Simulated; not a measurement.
# Cs2CeCl6 (P-3m1): V_Cs, q = +1, part 3 of 3

One charge state (+1) of a vacancy in Cs2CeCl6 (P-3m1), run in a cell of 54 host atoms with 1 Cs taken out.

Plane-wave PAW DFT, PBEsol+U (5 eV) and PBE0; relaxation and single points of a defect supercell at fixed charge in a uniform background.

So far. Step 3 (Single point on the relaxed structure): The largest moments in the atoms' spheres: Cl52 0.08, Cl47 0.08, Cl50 0.08, Cl10 0.06, Cl11 0.06, Cl17 0.06 μB.

In doubt: the hybrid run may have settled on a false gap or state, so the values of those runs are not to be relied on; a hybrid run on one k-point, which bears on gaps, levels and energies; where a d or f shell is part filled, a hybrid can land on a higher state, so the values of those runs are not to be relied on; a part-filled 4f shell, where there is one, can sit in one of many states, so energies may not be the lowest and differences between runs may mislead; derivatives with an open 4f shell can jump between states, which bears on forces and vibrations.

## Step 4: Levels and charges at this geometry, PBE0

Level of this step: plane-wave PAW DFT, PBE0; single point of a supercell at fixed charge in a uniform background; PAW set soft_1.

Exact exchange opens the gap and lessens the self-interaction that spreads bound carriers; this run is a single point, since a relaxation would cost many times more. This run also reports how far each state near the gap is spread, and the spin density at the nuclei.

The sampling is now the zone centre alone.

qp1_M2.hyb/input.yaml reads:

```yaml
crystal:
  checkpoint: "../qp1_M2.relax_smeared.run"
  host: checkpoint
total_charge: 1
basis:
  ecutwfc: 420
  xc_grid: 2
hamiltonian:
  xc: pbe0
  pseudopotentials: { kind: paw, paw: { folder: soft_1 } }
kpoints:
  mp_grid: { grid: [1, 1, 1] }
magnetization:
  spin_polarized: true
  initial_magnetization: 2
  spin_locking: { lock_magnetization: hard }
scf:
  occupations: { method: fermi_dirac, width: 0.01 }
  max_iter: 100
output:
  forces: true
  charged_corrections:
    epsilon: [3.27, 3.27, 3.08]
    static_epsilon: [9.02, 9.02, 7.33]
    defect_position: [0.666667, 0.666667, 0.367967]
  eigenvalues: true
  eigenstates: { localisation: true }
  populations: true
  efg: {}
  write_density: true
  write_potential: true
  volumetric_format: npy
checkpoint:
  write: "../qp1_M2.hyb.run"
  compress: false
  write_wavefunctions: false
  write_every: 100000
```

Started as:

```bash
$ dft run input.yaml --threads 4 --pin off --max-ram 17899MiB --backend cpu --events-out ev --progress --plain --runs-dir out
```

Numbers of over 12 decimals in the logs are rounded to 6 here.

The program printed:

```text
[...]
Ce: projections on atomic orbitals take those of the free atom [Kr 4d10] 4f1 5s2 5p6 5d1 6s2, of charge +0.00 (hamiltonian.pseudopotentials.projection_atoms); the dataset's partial waves leave at most 1.3e-5 of an orbital's norm unspanned inside its sphere
[...]
Crystal: 53 atoms, lattice volume = 1724.988 Å³
Basis set: ecut = 420 eV, 33845 PW (Γ), exchange–correlation on 180×180×162 points (8 copies of the dense FFT grid, shifted against one another)
Bands: 265, of which v1, the nominal top of the filled ones, is band 211 counted from 1 (210 counted from 0)
Symmetry: 1 space group operations
[...]
k-points: 1
[...]
Starting moments: Σ|m| = 2 μB on 53 of 53 sites
[...]
atom  52  Cl V_zz =    +7.242919   η = 0.6575   by run symmetry: allowed
[...]
--- Band table (eV) ---
[...]
--- Löwdin populations: 53 sites ---
  site symbol       q [e]    m [muB]
     0     Cs      8.2024    -0.0011
     1     Cs      8.2024    -0.0011
  [... 7 atoms left out ...]
     9     Cl      7.2729     0.1153
    10     Cl      7.2975     0.0728
  [... 1 atom left out ...]
    12     Cl      7.3001     0.0573
  [... 2 atoms left out ...]
    15     Cl      7.2949     0.0785
  [... 3 atoms left out ...]
    19     Cl      7.2959     0.0433
  [... 2 atoms left out ...]
    22     Cl      7.2818     0.0635
  [... 1 atom left out ...]
    24     Cl      7.2970     0.0414
  [... 21 atoms left out ...]
    46     Cl      7.2339     0.1885
  [... 2 atoms left out ...]
    49     Cl      7.2932     0.0893
  [... 1 atom left out ...]
    51     Cl      7.2276     0.1995
  [... 1 atom left out ...]
  spilling = 0.002667 (of n_electrons = 422.000000)
[key lines of the parts left out:]
Magnetization: 2.0000 μB (212.0000 up, 210.0000 down)
Free energy (F): -140892.410506 eV
Fermi energy:    1.152112 (↑ 2.737865, ↓ 1.152107) eV
```

It took 24 min on 4 threads of Arm Neoverse V2, shared host; peak memory 5.1 GiB; 1.5 h of CPU time.

Under PBE0 at the zone centre alone the largest force component on this structure is 0.36 eV/Å, so it isn't at rest in these settings.

Under PBE0 at the zone centre alone, the highest filled state is spin down, spread over 21 of 53 atoms, and the lowest empty one, 0.74 eV above it, is spin down, spread over 12 of 53 atoms.

The largest moments in the atoms' spheres: Cl52 0.17, Cl47 0.16, Cl10 0.10, Cl17 0.10, Cl50 0.07, Cl16 0.07 μB.

Isotropic hyperfine couplings from the contact spin densities (Fermi contact term with core polarisation, no dipolar part), the largest:

| atom | isotope | distance from the centre (Å) | contact spin density (e/Å³) | A (MHz) |
| --- | --- | --- | --- | --- |
| Cl52 | 35Cl | 3.77 | 0.132 | 4.3 |
| Cl47 | 35Cl | 3.76 | 0.125 | 4.1 |
| Cs29 | 133Cs | 5.33 | -0.0657 | -2.9 |
| Cs5 | 133Cs | 7.43 | -0.0617 | -2.7 |
| Cs4 | 133Cs | 7.43 | -0.0612 | -2.7 |

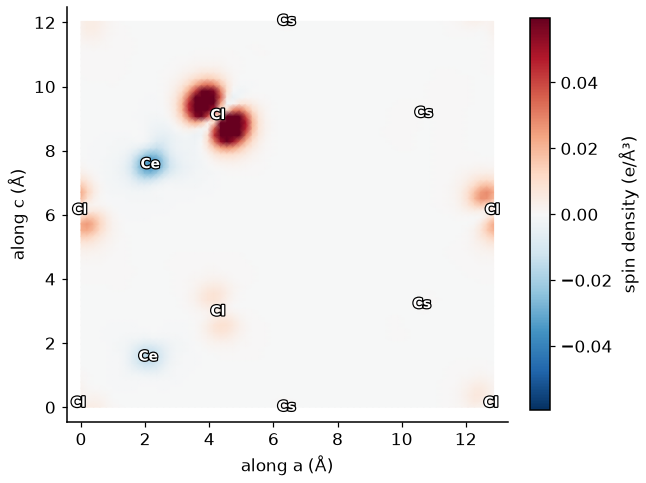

Spin density in the ac plane at fractional y = 0.667, through the centre, with atoms of Cs and Ce and Cl within 0.45 Å of it.

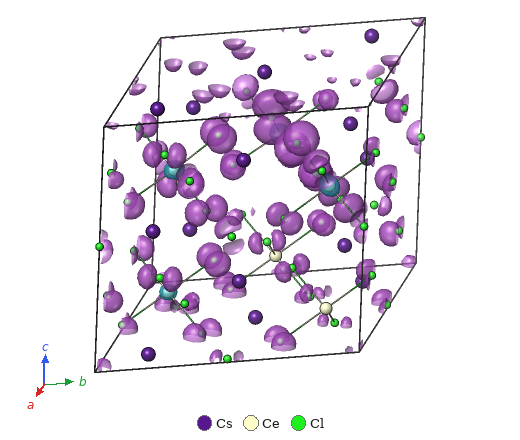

Surfaces of spin density = ±0.012 e/Å³, which hold about 50 % of the integral of its size. The two colours are the two signs.

## Step 5: Results

```yaml
charge: +1
total_moment: 2.00 μB, locked in the input
energy_gained_in_the_first_finished_relaxation_of_this_state_as_set_up: 0.29 eV, from the randomly displaced start
largest_displacement_from_the_ideal_sites_pbesol_u_5_ev: 0.09 Å
atoms_nearest_to_the_centre_pbesol_u_5_ev: Cl 3.69, Cl 3.70, Cl 3.70, Cl 3.76, Cl 3.76, Cl 3.77, Cl 3.80, Cl 3.80, Cl 3.80, Cl 3.80, Cl 3.80, Cl 3.81 Å
states_at_the_filling_edge_pbesol_u_5_ev_2x2x2_shifted_mesh: filled in part
largest_moment_in_an_atom_s_sphere_pbesol_u_5_ev_2x2x2_shifted_mesh: 0.08 μB on Cl52, 3.8 Å from the centre; 2 others come within a tenth of that
highest_filled_state_at_the_first_k_point_pbe0_zone_centre_alone: spin down, spread over 21 of 53 atoms
lowest_empty_state_at_the_first_k_point_pbe0_zone_centre_alone: 0.74 eV above it, spin down, spread over 12 of 53 atoms
largest_moment_in_an_atom_s_sphere_pbe0_zone_centre_alone: 0.17 μB on Cl52, 3.8 Å from the centre; 1 other comes within a tenth of that
```

What this shows: At charge +1 the cell relaxes by 0.29 eV from its start (a figure that depends in part on that start) in its first finished relaxation; after the last one (PBEsol+U (5 eV)) atoms stand up to 0.09 Å from the ideal sites; at the first k-point (PBE0, zone centre alone) the highest filled state is spread over 21 of 53 atoms and the lowest empty one lies 0.74 eV above it. The energy fell by 0.293 eV from the randomly displaced start; against the sites as typed, Cl17 ends farthest off, by 0.09 Å, once the mean shift is taken out. Under PBEsol+U (5 eV) at a 2×2×2 shifted mesh, some levels at the filling edge are filled in part, under a smearing of 0.01 eV. Under PBEsol+U (5 eV) at a 2×2×2 shifted mesh, the place-levels run that reads this state adds a band-filling term of -0.10 eV, which it does where it finds carriers beyond a band edge of the host. Under PBEsol+U (5 eV) the spin or a carrier reads as spread out; as far as it is, those hyperfine couplings shrink as the cell grows and aren't those of a centre alone. Under PBE0 the spin or a carrier reads as spread out; as far as it is, those hyperfine couplings shrink as the cell grows and aren't those of a centre alone. Fixed occupations did not converge here, and a width of 0.01 eV did. What this leaves open (PBEsol+U (5 eV) results): gap and trapping depend on the U chosen (Ce f 5.0 eV); spin–orbit coupling, which can matter with heavy atoms, is left out.

[Logs are printed without paths, hosts, clocks, repeated set-up lines and the standing remarks that a program may print on its own settings, such as how far it seeks lower states.]

[Hosts, paths, dates, database ids (printed as entryN), source tags and the programs' standing remarks are cut or masked in the printed files.]

[A defect's name tells the site on which it was built; relaxed atoms can leave that site.]

[For some hosts the program warned that the k-mesh of the response run may be too coarse for force constants and the static dielectric constant; such warnings are not shown here.]
